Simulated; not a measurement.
Geometry relaxation, with input and output: SiH$_{3}$Cl

The run: geometry relaxation of SiH$_{3}$Cl. Method and program: RKS PBE0-D4/def2-TZVP.

Figures and captions count atoms from 1; the log counts them from 0 in places.

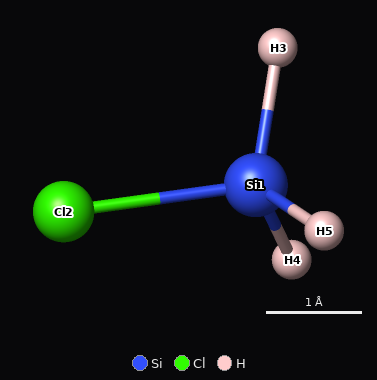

The input geometry (ball-and-stick view, seen at a tilt; atoms are numbered from 1 in the order of the input). Bond lengths as drawn: Cl–Si 2.07 Å and H–Si 1.48 Å.

Key numbers

- outcome: converged
- total energy: −20443.3965 eV
- mean-field energy: −20443.3342 eV
- dispersion energy: −0.0623 eV
- SCF solution under orbital rotations: stable
- largest force (length of the vector) at the end: under 0.001 eV/Å
- dipole moment: 1.26 D
- hardware: 4 threads of Arm Neoverse V2, 23 GiB of memory available, shared host
- wall time: 2.4 s (CPU time 8 s)
- peak memory: 0.53 GiB

Input file
```yaml
crystal:
  periodic: [false, false, false]
  atoms:
    - {symbol: Si, position_ang: [0.107977, 0.050362, 1.613747]}
    - {symbol: Cl, position_ang: [0.529804, 1.705469, 0.450325]}
    - {symbol: H, position_ang: [1.323681, -0.282929, 2.387316]}
    - {symbol: H, position_ang: [-0.262489, -1.055127, 0.702064]}
    - {symbol: H, position_ang: [-1.015275, 0.399380, 2.510375]}
basis:
  gaussian: {orbitals: def2-TZVP}
hamiltonian: {xc: pbe0, dispersion: d4}
relax: {f_tol: 0.005, max_steps: 200}
```

Command:
```bash
dft run in.yaml --threads 4 --pin off --events-out ev --progress --plain --max-ram 9574MiB
```

What the program printed
```
Functional definition: PBE0
  name "PBE0"
  cite "Adamo & Barone, J. Chem. Phys. 110, 6158 (1999) doi:10.1063/1.478522"
  cite "Perdew, Burke & Ernzerhof, Phys. Rev. Lett. 77, 3865 (1996) doi:10.1103/PhysRevLett.77.3865"
  parent pbe
  parameter a = 0.25
  parameter kappa = 0.804
  parameter beta = 0.06672455060314922
  exchange = (1 - a)*pbe_x(kappa = kappa, mu = beta*pi^2/3) + a*exact_x
  correlation = pbe_c(beta = beta)
668 factors; their error is unknown
mean field evaluation 1: about -20442.9752 eV, gradient 1.0e1 eV
mean field evaluation 2: about -20443.1851 eV, gradient 6.5e0 eV
mean field evaluation 4: about -20443.2609 eV, gradient 1.4e-1 eV
mean field evaluation 8: about -20443.3316 eV, gradient 2.0e-2 eV
mean field -20443.33157087 eV, -751.2785782416 hartree, gradient 1.2e-5 eV, S^2 0.000000; 0 other end points of the search recorded, 0 dependent functions left out
the calculation of the forces begins
reference -20443.33159734 eV, -751.2785792143 hartree; 17, 17 occupied and 75, 75 virtual orbitals, 668 factors
relax step   1: F+E_penalty+E_count = -20443.39385593 eV  Δ(F+E_penalty+E_count) = +0.000e0 eV  max|allowed force component| = 2.547e-1 eV/Å  Δτ_max = 0.0000 Å  (22 SCF iters, accepted)
these checks for a lower state are left out or cut short: starts, cluster_reference, orbital_swaps, neighbouring_geometries, increment
668 factors; their error is unknown
mean field evaluation 16: about -20443.2635 eV, gradient 1.2e-3 eV
mean field -20443.33399605 eV, -751.2786673655 hartree, gradient 4.7e-5 eV, S^2 0.000000; 0 other end points of the search recorded, 0 dependent functions left out
the calculation of the forces begins
reference -20443.33402246 eV, -751.2786683359 hartree; 17, 17 occupied and 75, 75 virtual orbitals, 668 factors
relax step   2: F+E_penalty+E_count = -20443.39628555 eV  Δ(F+E_penalty+E_count) = -2.430e-3 eV  max|allowed force component| = 5.565e-2 eV/Å  Δτ_max = 0.0156 Å  (24 SCF iters, accepted)
these checks for a lower state are left out or cut short: starts, cluster_reference, orbital_swaps, neighbouring_geometries, increment
668 factors; their error is unknown
mean field -20443.33413453 eV, -751.2786724544 hartree, gradient 4.5e-5 eV, S^2 0.000000; 0 other end points of the search recorded, 0 dependent functions left out
the calculation of the forces begins
reference -20443.33416093 eV, -751.2786734247 hartree; 17, 17 occupied and 75, 75 virtual orbitals, 668 factors
relax step   3: F+E_penalty+E_count = -20443.39646558 eV  Δ(F+E_penalty+E_count) = -1.800e-4 eV  max|allowed force component| = 3.241e-2 eV/Å  Δτ_max = 0.0072 Å  (25 SCF iters, accepted)
these checks for a lower state are left out or cut short: starts, cluster_reference, orbital_swaps, neighbouring_geometries, increment
668 factors; their error is unknown
mean field -20443.33419717 eV, -751.2786747565 hartree, gradient 4.7e-5 eV, S^2 0.000000; 0 other end points of the search recorded, 0 dependent functions left out
the calculation of the forces begins
reference -20443.33422358 eV, -751.2786757270 hartree; 17, 17 occupied and 75, 75 virtual orbitals, 668 factors
relax step   4: F+E_penalty+E_count = -20443.39651454 eV  Δ(F+E_penalty+E_count) = -4.896e-5 eV  max|allowed force component| = 2.428e-4 eV/Å  Δτ_max = 0.0022 Å  (17 SCF iters, accepted)
668 factors; their error is unknown
mean field evaluation 32: about -20443.1906 eV, gradient 6.3e0 eV
```

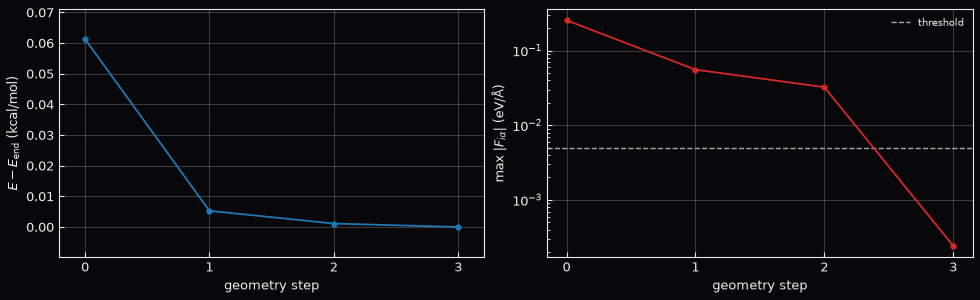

Progress of the relaxation, step by step (the first geometry is step 0 here and step 1 in the log). After 3 geometry steps the energy has fallen by 0.06 kcal/mol. Largest force component: 0.25 eV/Å at the start, 0.00024 eV/Å at the end. The atom that moves furthest after the best rigid fit is Si1 (0.014 Å). Largest moves by element: Si 0.014 Å, H 0.008 Å, Cl 0.002 Å. Distances before and after: Si1–Cl2 2.067 → 2.053 Å. (Atoms are counted from 1 in the order of the input.)

```
mean field -20443.33419717 eV, -751.2786747565 hartree, gradient 4.7e-5 eV, S^2 0.000000; 1 other end points of the search recorded, 0 dependent functions left out
the calculation of the forces begins
reference -20443.33422358 eV, -751.2786757270 hartree; 17, 17 occupied and 75, 75 virtual orbitals, 668 factors
Total energy: -20443.39654094 eV, -751.2809658478 hartree
Atom 0 at     0.110487     0.060450     1.604896 Å, force    -0.000024    -0.000064    -0.000110 eV/Å
Atom 1 at     0.530224     1.706909     0.451706 Å, force     0.000062     0.000243    -0.000175 eV/Å
Atom 2 at     1.318739    -0.286129     2.387555 Å, force     0.000129    -0.000088     0.000136 eV/Å
Atom 3 at    -0.262977    -1.058205     0.709516 Å, force    -0.000024    -0.000082    -0.000001 eV/Å
Atom 4 at    -1.012774     0.394129     2.510153 Å, force    -0.000143    -0.000009     0.000151 eV/Å
Dipole moment:    -0.053593    -0.210231     0.147250 e Å
```

Trajectory as extended XYZ (Å, eV, eV/Å), 4 frames, from step=1 to step=4
```
5
Properties=species:S:1:pos:R:3:forces:R:3 step=1 energy=-20443.39386
Si    0.1080    0.0504    1.6137    0.0631   0.2547  -0.2187
Cl    0.5298    1.7055    0.4503   -0.0375  -0.1480   0.1142
H     1.3237   -0.2829    2.3873   -0.0031  -0.0372   0.0323
H    -0.2625   -1.0551    0.7021   -0.0084  -0.0358   0.0396
H    -1.0153    0.3994    2.5104   -0.0141  -0.0337   0.0326
5
Properties=species:S:1:pos:R:3:forces:R:3 step=2 energy=-20443.39629
Si    0.1108    0.0617    1.6035    0.0058   0.0236  -0.0165
Cl    0.5314    1.7114    0.4498   -0.0143  -0.0556   0.0345
H     1.3164   -0.2876    2.3878    0.0180   0.0080  -0.0005
H    -0.2634   -1.0601    0.7127    0.0013   0.0077  -0.0187
H    -1.0116    0.3917    2.5101   -0.0108   0.0163   0.0011
5
Properties=species:S:1:pos:R:3:forces:R:3 step=3 energy=-20443.39647
Si    0.1104    0.0603    1.6051   -0.0052  -0.0201   0.0115
Cl    0.5298    1.7051    0.4529    0.0083   0.0324  -0.0223
H     1.3192   -0.2855    2.3872   -0.0003  -0.0043   0.0037
H    -0.2628   -1.0576    0.7088   -0.0010  -0.0041   0.0034
H    -1.0128    0.3949    2.5098   -0.0017  -0.0039   0.0037
5
Properties=species:S:1:pos:R:3:forces:R:3 step=4 energy=-20443.39652
Si    0.1105    0.0604    1.6049    0.0000  -0.0001  -0.0001
Cl    0.5302    1.7069    0.4517    0.0001   0.0002  -0.0002
H     1.3187   -0.2861    2.3876    0.0001  -0.0001   0.0001
H    -0.2630   -1.0582    0.7095    0.0000  -0.0001   0.0000
H    -1.0128    0.3941    2.5102   -0.0001   0.0000   0.0002
```

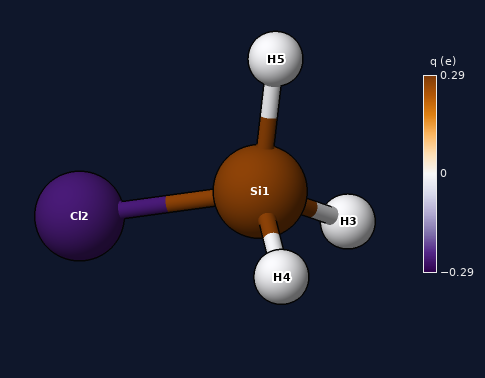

Mulliken charges, as the colour of each atom (ball-and-stick view, seen at a tilt; atoms are numbered from 1 in the order of the input; Mulliken charges depend strongly on the basis). By element: Si +0.28, Cl −0.25 and H −0.01 e.
